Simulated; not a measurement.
# EuGe3Ir: which magnetic order is lowest

Wanted: the moments of EuGe3Ir and the energy of each order that was tried.

Method: PBEsol; plane-wave spin-polarised DFT, collinear, default PAW files, self-consistent single point.

**1. Set-up**

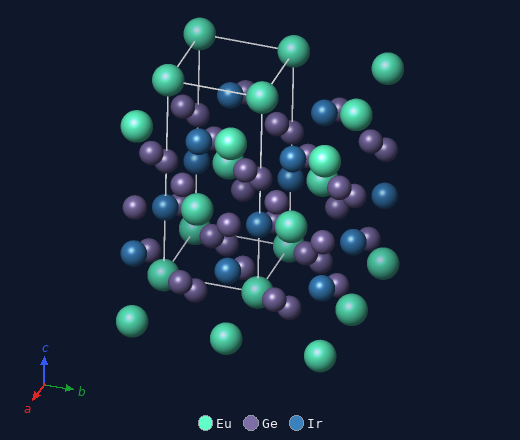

Start, viewed slightly off an axis; europium green, germanium purple, iridium blue. 2×2×1 cells are drawn. This picture shows the conventional cell, with its axes. Some periodic images of atoms are drawn too.

**2. Run 1 (ferro +)**

The density is converged from the given moments; the state reached depends on that start.

All moments start parallel, the simplest order.

Input file input.yaml:

```yaml
crystal:
  lattice:
    - [-2.236154, 2.236154, 5.067373]
    - [2.236154, -2.236154, 5.067373]
    - [2.236154, 2.236154, -5.067373]
  atoms:
    - { symbol: Eu, position: [0.000351, 0.000351, 0.0], spin: 7.0 }
    - { symbol: Ge, position: [0.245076, 0.745076, 0.5] }
    - { symbol: Ge, position: [0.745076, 0.245076, 0.5] }
    - { symbol: Ge, position: [0.584381, 0.584381, 0.0] }
    - { symbol: Ir, position: [0.347716, 0.347716, 0.0] }
magnetization:
  spin_polarized: true
kpoints:
  mp_grid: { grid: [10, 10, 10] }
hamiltonian:
  xc: pbesol
scf:
  occupations: { method: fermi_dirac, width: 0.05 }
  lower_state_search: "off"
checkpoint:
  write: ground.run
  compress: false
  write_wavefunctions: false
  write_every: 100000
```

The run is started by

```
dft run input.yaml --threads 4 --pin off --max-ram 8192MiB --backend cpu --events-out ev --progress --plain --runs-dir out
```

Numbers of over 12 decimals in the logs are rounded to 6 here.

The log of the run:

```text
Engine: dft, aarch64-unknown-linux-gnu
Pseudopotentials: kind: paw
Pseudopotential: Eu, paw, valence charge 17, recommended cutoff 420 eV (normal), Eu.paw
Pseudopotential: Ge, paw, valence charge 14, recommended cutoff 420 eV (normal), Ge.paw
Pseudopotential: Ir, paw, valence charge 17, recommended cutoff 420 eV (normal), Ir.paw
Functional definition: PBEsol
  exchange = pbesol_x
  correlation = pbesol_c
Crystal: 5 atoms, lattice volume = 101.355 Å³
Basis set: ecut = 420 eV, 1985 PW (Γ)
Bands: 50, of which v1, the nominal top of the filled ones, is band 38 counted from 1 (37 counted from 0)
Symmetry: 8 space group operations
Space group: I4mm (ITA 107), of the structure as read, at distance tolerance 4.7e-5 Å
Magnetic group: BNS 107.227 (UNI 887), of the structure as read, at distance tolerance 4.7e-5 Å
k-points: 102 of 1000 (time reversal used)
Non-local potential: Eu, projectors of the file, l = 0: 3, l = 1: 2, l = 2: 2, l = 3: 3
Non-local potential: Ge, projectors of the file, l = 0: 2, l = 1: 2, l = 2: 3, l = 3: 1
Non-local potential: Ir, projectors of the file, l = 0: 3, l = 1: 2, l = 2: 2, l = 3: 1
PAW form: soft (Blöchl's): semilocal exchange-correlation on the pseudo side does not see the compensation charge
PAW frozen core: Eu, regenerated for the run's functional, and the local potential with it (the file was generated under x = pbe(κ = 0.804, μ = 0.219515), c = pbe(β = 0.066725))
PAW frozen core: Ge, regenerated for the run's functional, and the local potential with it (the file was generated under x = pbe(κ = 0.804, μ = 0.219515), c = pbe(β = 0.066725))
PAW frozen core: Ir, regenerated for the run's functional, and the local potential with it (the file was generated under x = pbe(κ = 0.804, μ = 0.219515), c = pbe(β = 0.066725))
PAW one-centre angular grid: Eu, 590 points (default); XC on 64 Gauss nodes
PAW one-centre angular grid: Ge, 590 points (default); XC on 64 Gauss nodes
PAW one-centre angular grid: Ir, 590 points (default); XC on 64 Gauss nodes
Initial density: superposition of atomic densities (chi_scale 0.1, normalization cell)
Starting moments: Σ|m| = 7 μB on 1 of 5 sites
Initial wavefunctions: pseudopotential atomic-orbital guess
Functional: x = pbesol(κ = 0.804, μ = 0.123457), c = pbesol(β = 0.046)
SCF iter   1: F=—  HF=-33225.528746 eV  |F-HF|=—  |Δ(HF+E_count)|=         —  Δρ=2.00e-1 (↑2.00e-1 ↓1.53e-1)  dr2=4.36e0  dr2_m=2.86e1  M=7.143 μB ∫|m|=7.365 μB  β_m=1.00  ethr=3.10e-3  ⟨swp⟩=6.1  Hψ=34157  notcnv=0  defer=1
preconditioner: auto → Kerker (q_TF=auto, 2.600 Å⁻¹)  [metal: Δε(μ)=0.021 eV  Ē_g=16.964 eV  σ=0.050 eV  W_gap=0.10  n_scr=32 (ndim 8)  ℏωp=30.0 eV  f_vac=0.000  D(μ)=1.67/eV (n_scr^D=10)]
spin=Collinear: Kerker preconditioning applied to the charge; magnetization (m = ρ↑ − ρ↓) channel mixes plain (no charge-response kernel on spin).
SCF iter   2: F=—  HF=-33218.959329 eV  |F-HF|=—  |Δ(HF+E_count)|=    6.57e0  Δρ=1.87e-2 (↑1.34e-2 ↓1.87e-2)  dr2=1.38e0  dr2_m=6.97e-2  M=6.649 μB ∫|m|=6.872 μB  β_m=0.30  ethr=3.10e-3  ⟨swp⟩=3.0  Hψ=25310  notcnv=0  defer=601
SCF iter   3: F=—  HF=-33222.976690 eV  |F-HF|=—  |Δ(HF+E_count)|=    4.02e0  Δρ=3.49e-2 (↑3.49e-2 ↓1.11e-2)  dr2=1.22e0  dr2_m=3.51e-1  M=6.947 μB ∫|m|=7.151 μB  β_m=1.00  ethr=1.81e-3  ⟨swp⟩=2.2  Hψ=16556  notcnv=0  defer=589
SCF iter   4: F=—  HF=-33224.763806 eV  |F-HF|=—  |Δ(HF+E_count)|=    1.79e0  Δρ=2.63e-2 (↑2.63e-2 ↓5.62e-3)  dr2=7.62e-1  dr2_m=1.84e-1  M=6.513 μB ∫|m|=6.704 μB  β_m=0.30  ethr=1.61e-3  ⟨swp⟩=3.0  Hψ=20599  notcnv=0  defer=596
SCF iter   5: F=—  HF=-33226.123820 eV  |F-HF|=—  |Δ(HF+E_count)|=    1.36e0  Δρ=2.32e-2 (↑2.32e-2 ↓4.01e-3)  dr2=6.61e-1  dr2_m=1.06e-1  M=6.920 μB ∫|m|=7.104 μB  β_m=1.00  ethr=1.00e-3  ⟨swp⟩=2.8  Hψ=18740  notcnv=0  defer=555
SCF iter   6: F=—  HF=-33226.710380 eV  |F-HF|=—  |Δ(HF+E_count)|=   5.87e-1  Δρ=4.97e-3 (↑4.97e-3 ↓3.05e-3)  dr2=4.78e-2  dr2_m=3.89e-3  M=6.791 μB ∫|m|=6.971 μB  β_m=1.00  ethr=8.69e-4  ⟨swp⟩=2.7  Hψ=19675  notcnv=0  defer=575
SCF iter   7: F=—  HF=-33226.999808 eV  |F-HF|=—  |Δ(HF+E_count)|=   2.89e-1  Δρ=2.38e-2 (↑2.38e-2 ↓1.82e-3)  dr2=6.12e-1  dr2_m=1.38e-1  M=6.529 μB ∫|m|=6.706 μB  β_m=0.30  ethr=6.30e-5  ⟨swp⟩=3.2  Hψ=21112  notcnv=0  defer=606
SCF iter   8: F=—  HF=-33227.074372 eV  |F-HF|=—  |Δ(HF+E_count)|=   7.46e-2  Δρ=1.79e-3 (↑6.43e-4 ↓1.79e-3)  dr2=3.01e-3  dr2_m=1.08e-3  M=6.720 μB ∫|m|=6.903 μB  β_m=1.00  ethr=6.30e-5  ⟨swp⟩=2.7  Hψ=16465  notcnv=0  defer=592
SCF iter   9: F=—  HF=-33227.122457 eV  |F-HF|=—  |Δ(HF+E_count)|=   4.81e-2  Δρ=3.29e-3 (↑3.29e-3 ↓5.06e-4)  dr2=9.50e-3  dr2_m=3.15e-3  M=6.761 μB ∫|m|=6.945 μB  β_m=1.00  ethr=3.97e-6  ⟨swp⟩=2.1  Hψ=17105  notcnv=0  defer=585
SCF iter  10: F=—  HF=-33227.151627 eV  |F-HF|=—  |Δ(HF+E_count)|=   2.92e-2  Δρ=6.93e-4 (↑6.93e-4 ↓3.68e-4)  dr2=1.04e-3  dr2_m=8.28e-5  M=6.746 μB ∫|m|=6.930 μB  β_m=1.00  ethr=3.97e-6  ⟨swp⟩=2.4  Hψ=16765  notcnv=0  defer=585
[...]
spin-set hold released at iteration 11 (site moments contracting): the magnetisation degrees of freedom join the quasi-Newton model from the next iteration; the mixer history was flushed
[...]
SCF iter  15: F=—  HF=-33227.183199 eV  |F-HF|=—  |Δ(HF+E_count)|=   1.95e-5  Δρ=2.81e-5 (↑2.81e-5 ↓1.96e-5)  dr2=6.34e-7  dr2_m=4.50e-7  M=6.738 μB ∫|m|=6.921 μB  β_m=0.74  ethr=3.19e-8  ⟨swp⟩=2.3  Hψ=16316  notcnv=0  defer=595
SCF iter  16: F=—  HF=-33227.183199 eV  |F-HF|=—  |Δ(HF+E_count)|=   3.16e-7  Δρ=3.96e-5 (↑3.96e-5 ↓9.41e-6)  dr2=1.26e-6  dr2_m=4.86e-7  M=6.738 μB ∫|m|=6.921 μB  β_m=0.74  ethr=8.34e-10  ⟨swp⟩=2.0  Hψ=16903  notcnv=0  defer=595
iter 17 met the thresholds in force, and the SCF goes on: an eigenvalue changes by 1.03 meV, over its tolerance of 0.50 meV (output.eigenvalues, Limitations)
SCF iter  17: F=-33227.183199 eV  HF=-33227.183199 eV  |F-HF|=5.61e-8  |Δ(HF+E_count)|=   5.71e-8  Δρ=4.67e-6 (↑3.94e-6 ↓4.67e-6)  dr2=8.46e-8  dr2_m=5.71e-9  M=6.738 μB ∫|m|=6.921 μB  β_m=0.87  ethr=1.32e-10  ⟨swp⟩=9.3  Hψ=37214  notcnv=0
iter 18 met the thresholds in force, and the SCF goes on: an eigenvalue changes by 1.45 meV, over its tolerance of 0.50 meV (output.eigenvalues, Limitations)
SCF iter  18: F=-33227.183199 eV  HF=-33227.183199 eV  |F-HF|=8.10e-8  |Δ(HF+E_count)|=   1.09e-8  Δρ=5.13e-6 (↑5.13e-6 ↓2.22e-6)  dr2=6.88e-8  dr2_m=4.01e-9  M=6.738 μB ∫|m|=6.922 μB  β_m=1.00  ethr=1.11e-10  ⟨swp⟩=1.0  Hψ=22895  notcnv=0
Mixer restart at iter 18: flushing history
SCF iter  19: F=-33227.183180 eV  HF=-33227.183200 eV  |F-HF|=2.04e-5  |Δ(HF+E_count)|=   1.11e-6  Δρ=1.20e-4 (↑1.20e-4 ↓1.46e-5)  dr2=1.93e-5  dr2_m=3.18e-6  M=6.737 μB ∫|m|=6.920 μB  β_m=1.00  ethr=9.06e-11  ⟨swp⟩=2.6  Hψ=17599  notcnv=0  κ⁻¹=1.0e0(r=1)
SCF iter  20: F=-33227.183199 eV  HF=-33227.183199 eV  |F-HF|=1.29e-7  |Δ(HF+E_count)|=   1.10e-6  Δρ=4.14e-6 (↑4.14e-6 ↓3.59e-6)  dr2=1.37e-7  dr2_m=9.06e-10  M=6.738 μB ∫|m|=6.921 μB  β_m=1.00  ethr=9.06e-11  ⟨swp⟩=2.0  Hψ=16629  notcnv=0  κ⁻¹=2.0e-3(r=2)
SCF iter  21: F=-33227.183199 eV  HF=-33227.183199 eV  |F-HF|=5.59e-8  |Δ(HF+E_count)|=   1.47e-8  Δρ=6.74e-6 (↑6.74e-6 ↓9.35e-7)  dr2=5.85e-8  dr2_m=1.03e-8  M=6.738 μB ∫|m|=6.921 μB  ethr=9.06e-11  ⟨swp⟩=2.9  Hψ=20401  notcnv=0
SCF 1 converged in 21 iterations: F = -33227.183199 eV  dr2 = 5.85e-8
  greatest PAW one-centre occupation: 1.000 electrons in one spin orbital (limit 2), on the Ir atom at site 4 (counted from 0), in its partial waves of l = 0
SCF converged after 21 iterations
an eigenvalue changed by more than its tolerance at an iteration that met the thresholds in force, so the SCF went on 2 times, its first undamped step at iteration 18: the last check found none over its tolerance
Magnetization: 6.7378 μB (41.3689 up, 34.6311 down)
Absolute magnetization: 6.9204 μB (∫|ρ↑−ρ↓|, with the PAW one-centre terms)
Spin contamination: 0.1218 ħ² per cell (⟨S²⟩ above its minimum at these occupations)
Per-site moments (μB) at R_I (Å): [(6.687482, 1.350963), (-0.010895, 1.017334), (-0.010895, 1.017334), (-0.00817461, 0.989398), (-0.031483, 0.989398)]
Free energy (F): -33227.183199 eV
Harris-Foulkes:  -33227.183199 eV  (|F-HF|=5.59e-8)
Internal energy: -33227.157008 eV  (E = F + TS)
E sigma→0 (E₀):  -33227.170104 eV
Entropy (-TS):   -0.026191 eV (-5.238 meV/atom)
Fermi energy:    13.239827 eV
--- Per-component energies (eV) ---
  E_band       = -497.683937
  E_kinetic    = 1312.580143
  E_local      = -10011.307073  (includes V_loc(G=0)·N_el)
  E_nonlocal   = 1802.817704
  E_hartree    = 4243.416673
  E_xc         = -670.149246
  E_vxc        = -699.840995  (∫ρ·V_xc dr)
  E_paw        = -21307.560390  (= ΣΔE_a)
  E_vpaw       = -1388.776132  (= ΣTr[D̂ρ^β])
  E_aug_tail   = 0.001052  (compensation charges beyond the density's cutoff)
  E_ewald      = -8600.561797
  E_core_change = 3.605925  (= ΣΔE_core)
  E_smearing   = -0.026191  (= −TS)
  E_closure    = -0.000000  (closes the sum)
  Σ components = -33227.183199   (vs F -33227.183199, Δ=0.00e0)
```

Run time: 76 s. Hardware: 4 threads of Arm Neoverse V1, shared host; peak memory 0.93 GiB.

Site moment by atom:

| atom | site moment (μB) |
| --- | --- |
| Eu1 | 6.69 |
| Ge2 | -0.01 |
| Ge3 | -0.01 |
| Ge4 | -0.01 |
| Ir5 | -0.03 |

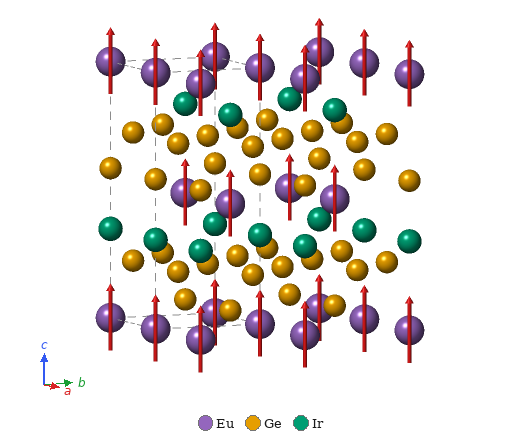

Site moment as arrows, the longest 6.69 μB. Up and down stand for the sign. Arrows give size and sign along the axis of quantisation, drawn up and down the page. 2×2×1 conventional cells are drawn. Some periodic images of atoms are drawn too.

The run ends ferromagnetic, with moments up to 6.69 μB.

**3. Order 2, typed as antiferro q=(0,0,1/2) +−**

Wavevectors q are in fractions of the reciprocal vectors of the first cell as typed.

Now an order with opposed moments, at the same cutoff and smearing.

This order needs a doubled cell of 10 atoms.

input.yaml, the sections that differ from step 2:

```yaml
crystal:
  lattice:
    - [-2.236154, 2.236154, 5.067373]
    - [2.236154, -2.236154, 5.067373]
    - [4.472308, 4.472308, -10.134746]
  atoms:
    - { symbol: Eu, position: [0.000351, 0.000351, 0.0], spin: 7.0 }
    - { symbol: Eu, position: [0.000351, 0.000351, 0.5], spin: -7.0 }
    - { symbol: Ge, position: [0.245076, 0.745076, 0.25] }
    - { symbol: Ge, position: [0.245076, 0.745076, 0.75] }
    - { symbol: Ge, position: [0.745076, 0.245076, 0.25] }
    - { symbol: Ge, position: [0.745076, 0.245076, 0.75] }
    - { symbol: Ge, position: [0.584381, 0.584381, 0.0] }
    - { symbol: Ge, position: [0.584381, 0.584381, 0.5] }
    - { symbol: Ir, position: [0.347716, 0.347716, 0.0] }
    - { symbol: Ir, position: [0.347716, 0.347716, 0.5] }
kpoints:
  mp_grid: { grid: [10, 10, 5] }
# magnetization, hamiltonian, scf, checkpoint: as in step 2
```

The log of the run:

```text
[...]
Crystal: 10 atoms, lattice volume = 202.711 Å³
Basis set: ecut = 420 eV, 3943 PW (Γ)
Bands: 100, of which v1, the nominal top of the filled ones, is band 76 counted from 1 (75 counted from 0)
Symmetry: 4 space group operations
[...]
k-points: 93 of 500 (time reversal used)
[...]
Starting moments: Σ|m| = 14 μB on 2 of 10 sites
Starting magnetic order: antiferromagnet; a translation exchanges its spin sublattices: spin-degenerate at every k-point
[...]
SCF iter   1: F=—  HF=-66451.146572 eV  |F-HF|=—  |Δ(HF+E_count)|=         —  Δρ=1.78e-1 (↑1.78e-1 ↓1.78e-1)  dr2=8.69e0  dr2_m=5.72e1  M=0.000 μB ∫|m|=14.695 μB  β_m=1.00  ethr=3.10e-3  ⟨swp⟩=5.4  Hψ=30116  notcnv=0  defer=419
[...]
SCF iter  19: F=-66454.371051 eV  HF=-66454.371051 eV  |F-HF|=1.14e-9  |Δ(HF+E_count)|=   1.61e-8  Δρ=4.07e-7 (↑4.07e-7 ↓4.07e-7)  dr2=2.52e-9  dr2_m=4.88e-11  M=0.000 μB ∫|m|=13.844 μB  ethr=6.58e-11  ⟨swp⟩=10.5  Hψ=38617  notcnv=0
SCF 1 converged in 19 iterations: F = -66454.371051 eV  dr2 = 2.52e-9
[...]
SCF converged after 19 iterations
Magnetization: 0.0000 μB (76.0000 up, 76.0000 down)
Absolute magnetization: 13.8481 μB (∫|ρ↑−ρ↓|, with the PAW one-centre terms)
[...]
Per-site moments (μB) at R_I (Å): [(6.698296, 1.350963), (-6.698296, 1.350963), (4.8938748389601e-17, 1.017334), (-1.7459344686578513e-16, 1.017334), (-2.441680067917403e-17, 1.017334), (-1.5446309924217523e-16, 1.017334), (0.00194005, 0.989398), (-0.00194005, 0.989398), (-0.012225, 0.989398), (0.012225, 0.989398)]
Free energy (F): -66454.371051 eV
[...]
Internal energy: -66454.320127 eV  (E = F + TS)
E sigma→0 (E₀):  -66454.345589 eV
Entropy (-TS):   -0.050925 eV (-5.092 meV/atom)
Fermi energy:    13.252039 eV
[...]
```

Elapsed: 1.9 min, on 4 threads; peak memory 2.2 GiB; 7.5 min of CPU time.

Site moment by atom:

| atom | site moment (μB) |
| --- | --- |
| Eu1 | 6.70 |
| Eu2 | -6.70 |
| Ge3 | 0.00 |
| Ge4 | 0.00 |
| Ge5 | 0.00 |
| Ge6 | 0.00 |
| Ge7 | 0.00 |
| Ge8 | 0.00 |
| Ir9 | -0.01 |
| Ir10 | 0.01 |

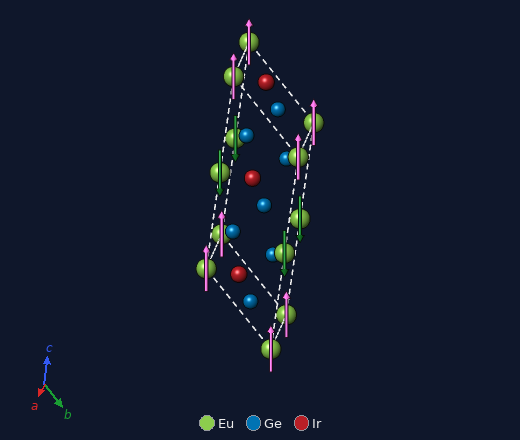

Site moment as arrows, the longest 6.70 μB. Up and down stand for the sign. Arrows give size and sign along the axis of quantisation, drawn up and down the page. The two directions have two colours. Some periodic images of atoms are drawn too.

The run ends antiferromagnetic, with moments up to 6.70 μB, 0.465 meV an atom below the first run in free energy.

(Continued in part 2 of 2.)

[Logs and program files are shortened in this print: banners, set-up blocks, solver, clock and traceback lines can be left out without a mark of their own.]

[Logs are printed without paths, hosts, clocks, repeated set-up lines and the standing remarks that a program may print on its own settings, such as how far it seeks lower states.]

[Hosts, paths, dates, database ids (printed as entryN), source tags and the programs' standing remarks are cut or masked in the printed files.]

[Where a cell is said to come from a database of computed structures, the database is the Materials Project.]
